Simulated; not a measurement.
# Cost against accuracy in the optics of ZnH2S2 (model structure), part 2 of 2

Settings are changed, step by step, from a base run on ZnH2S2 (model structure). The structure is a model built here, which may or may not match a known phase.

DFT, PBE, plane-wave PAW, default files, scalar-relativistic, independent-particle optical response without local fields.

So far. Step 5 (Uniaxial strain, x +4.0 %): The static polarisability goes from 1.62 to 1.65 Å, the least direct gap goes from 3.75 to 3.57 eV, the onset goes from 3.77 to 3.65 eV and the strongest peak goes from 7.80 to 7.74 eV, at 1.7 times the base run's time. Step 7 (Functional PBEsol): The static polarisability goes from 1.62 to 1.66 Å, the least direct gap goes from 3.75 to 3.69 eV, the onset goes from 3.77 to 3.71 eV and the strongest peak goes from 7.80 to 7.88 eV, at about the same cost.

## 8. Coarser mesh, 6×6×1

The spectrum is a sum over the zone, so the mesh is the first thing to converge.

This step: DFT, PBE, plane-wave PAW, default files, scalar-relativistic, independent-particle optical response without local fields.

input.yaml

```yaml
crystal:
  lattice:
    - [3.741854719, -0.9051240989, 0.0]
    - [0.9534493689, 3.7298338668, 0.0]
    - [0.0, 0.0, 18.78]
  atoms:
    - { symbol: Zn, position: [-0.1607028097, 0.1607028097, 0.5] }
    - { symbol: S, position: [0.3378773994, 0.2012861761, 0.427217168] }
    - { symbol: S, position: [0.7987138239, 0.6621226006, 0.572782832] }
    - { symbol: H, position: [0.3428675981, -0.1243059882, 0.399381214] }
    - { symbol: H, position: [1.1243059882, 0.6571324019, 0.600618786] }
kpoints:
  mp_grid: { grid: [7, 7, 1] }
scf:
  occupations: { method: fixed }
hamiltonian:
  xc: pbe
  pseudopotentials: { kind: paw }
output:
  optics:
    e_range: [0, 10]
    de: 0.05
    sigma: 0.1
    nscf_kmesh: { grid: [6, 6, 1] }
    bands: { spectra_wanted_up_to: 10 }
```

On the command line:

```
> dft run input.yaml --threads 4 --pin off --max-ram 8192MiB --backend cpu --events-out ev --progress --plain --runs-dir out
```

Numbers of over 12 decimals in the logs are rounded to 6 here.

Output:

```text
[...]
Crystal: 5 atoms, lattice volume = 278.310 Å³
Basis set: ecut = 420 eV, 5479 PW (Γ)
Bands: 18, of which v1, the nominal top of the filled ones, is band 13 counted from 1 (12 counted from 0)
[...]
k-points: 16 of 49 (time reversal used)
[...]
SCF 1 converged in 10 iterations: F = -5156.920467 eV  dr2 = 1.60e-12
[...]
SCF converged after 10 iterations
Free energy (F): -5156.920467 eV
[...]
Fermi energy:    -3.706060 eV
[...]
(head of the table of spectra)
# eps_inf(xx yy zz) = 2.083570 2.078195 1.917717
# eps_inf_bands = all
# eps_inf_summed_bands(xx yy zz) = 2.054612 2.049240 1.885578
# eps_inf_completed(xx yy zz) = 2.083570 2.078195 1.917717
# k_sum = mesh_cells
# eps2_relative_error = 0.0016
# eps_inf_relative_error = 0.0053
# f_sum_n_eff(xx yy zz) = 13.552166 13.555548 13.169391 of n_electrons = 26.000000
# f_sum_n_eff_momentum_only(xx yy zz) = 15.774365 15.781725 15.283794
# n_bands = 38
# n_bands_set_by = photon_energy
# valid_up_to_ev = 13.956927
# evaluated_top_ev = 29.250000
# all_electron_strengths = true
# band_completion = completed
# lanczos_steps = 10
# wanted_up_to_ev = 10.000000
# change_inside_cells = 0.0016 (estimated)
```

It took 6.9 s on 4 threads of Intel Xeon 6975P-C (Granite Rapids), shared host; peak memory 0.83 GiB; 25 s of CPU time.

Read-outs, printed or worked out from the files:

```
static polarisability along x                         : 1.619 Å
onset (0.5 % absorbance, or the direct gap if higher) : 3.773 eV
strongest absorbance peak                             : 7.802 eV
peak absorbance                                       : 13.87 %
least direct gap on the mesh                          : 3.755 eV
spectra valid up to                                   : 13.96 eV
program's estimate of the k-sum error in Im epsilon   : 0.16 %
electrons in the f-sum                                : 13.55
```

The absorbance of the free sheet, E ∥ x has structure finer than the step of the table below, so its rows give means over 0.5 eV, whole bins alone (the curve runs from 0 to 10 eV). Peaks (eV: height): base run 4.85: 10.7, 6.25: 11.7, 6.60: 11.5, 7.80: 13.9; coarser mesh, 6×6×1 4.85: 10.7, 6.25: 11.7, 6.60: 11.5, 7.80: 13.9.

The runs together, line E ∥ x. The absorbance of the free sheet, E ∥ x by photon energy; means over each step:

```csv
photon energy (eV),base run (%),"coarser mesh, 6×6×1 (%)"
3.0,0,0
3.5,0.0463,0.0462
4.0,0.959,0.959
4.5,3.63,3.63
5.0,9.12,9.12
5.5,7.68,7.68
6.0,9.38,9.37
6.5,10.7,10.7
7.0,10.1,10.1
7.5,10.2,10.2
8.0,13.1,13.1
8.5,10.8,10.8
9.0,8.63,8.63
9.5,9.68,9.68
```

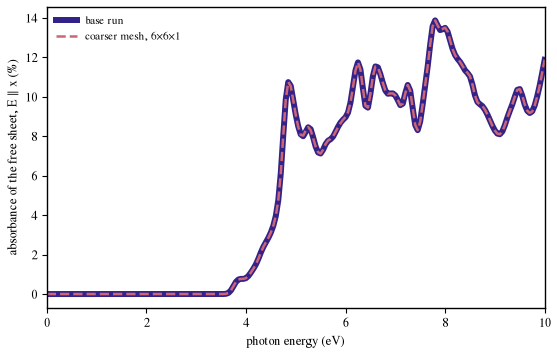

Absorbance of the free sheet, E ∥ x, plotted against photon energy.

The static polarisability stays at 1.62 Å, the least direct gap stays at 3.75 eV, the onset stays at 3.77 eV and the strongest peak stays at 7.80 eV, in 57 % of the base run's time.

## 9. The ladder

Missteps, static runs and runs along another axis are left out of this table.

Times are for 4 threads of Intel Xeon 6975P-C (Granite Rapids), shared host. The series side by side:

```csv
no.,run,static polarisability along x (Å),least direct gap on the mesh (eV),"onset (0.5 % absorbance, or the direct gap if higher) (eV)",strongest absorbance peak (eV),time,memory (GiB)
1,spectrum,1.619,3.755,3.773,7.802,12 s,0.93
2,"line width, 0.3 eV",1.620,3.755,3.795,7.962,12 s,0.91
3,"uniaxial strain, x +4.0 %",1.647,3.568,3.649,7.745,21 s,1.2
4,functional PBEsol,1.664,3.695,3.710,7.884,12 s,0.92
5,"coarser mesh, 6×6×1",1.619,3.755,3.773,7.802,6.9 s,0.83
```

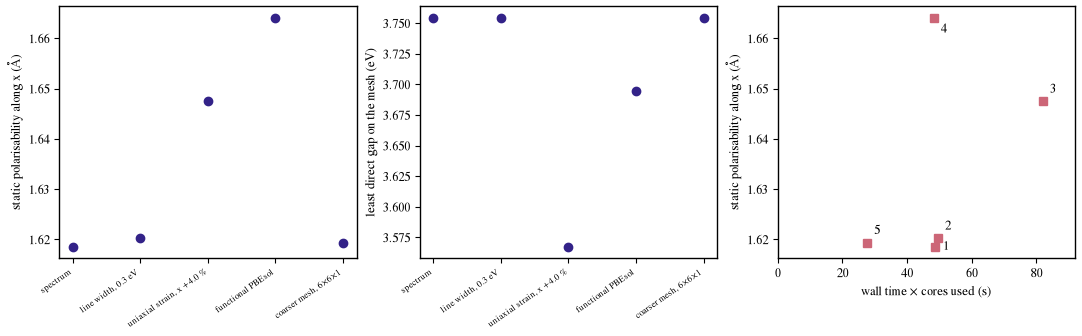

The series as plots; the last panel sets the first result against cost, with the runs numbered as in the table.

## 10. Results

```yaml
static_polarisability_along_x: 1.62 Å
onset_0p5_absorbance_or_the_direct_gap_if_higher: 3.77 eV
strongest_absorbance_peak: 7.80 eV
peak_absorbance: 13.9 %
```

**Reading.** The static polarisability, missteps apart, moves most in “functional PBEsol” (+3 %) and “uniaxial strain, x +4.0 %” (+2 %). It changes by under 1 % in “line width, 0.3 eV” and “coarser mesh, 6×6×1”. In the base run the highest peak of the absorbance is 13.9 % of normally incident light, at 7.80 eV (E ∥ x, up to 10 eV). Across the runs of step 9 the static polarisability along x runs from 1.62 Å (spectrum) to 1.66 Å (functional PBEsol), while the wall time spans a factor of 3.0. Excitons and phonon-assisted transitions are missing, and so are local fields; PBE gaps are as a rule too small, which pulls the onset down and the polarisability up. In the base run ε includes the program's bounded estimate of what the bands above those summed add. In the base run the cell is 18.8 Å high, and the in-plane polarisability is (ε − 1) times that height over 4π; a run in another cell uses its own height.

[Logs are printed without paths, hosts, clocks, repeated set-up lines and the standing remarks that a program may print on its own settings, such as how far it seeks lower states.]

[Hosts, paths, dates, database ids (printed as entryN), source tags and the programs' standing remarks are cut or masked in the printed files.]
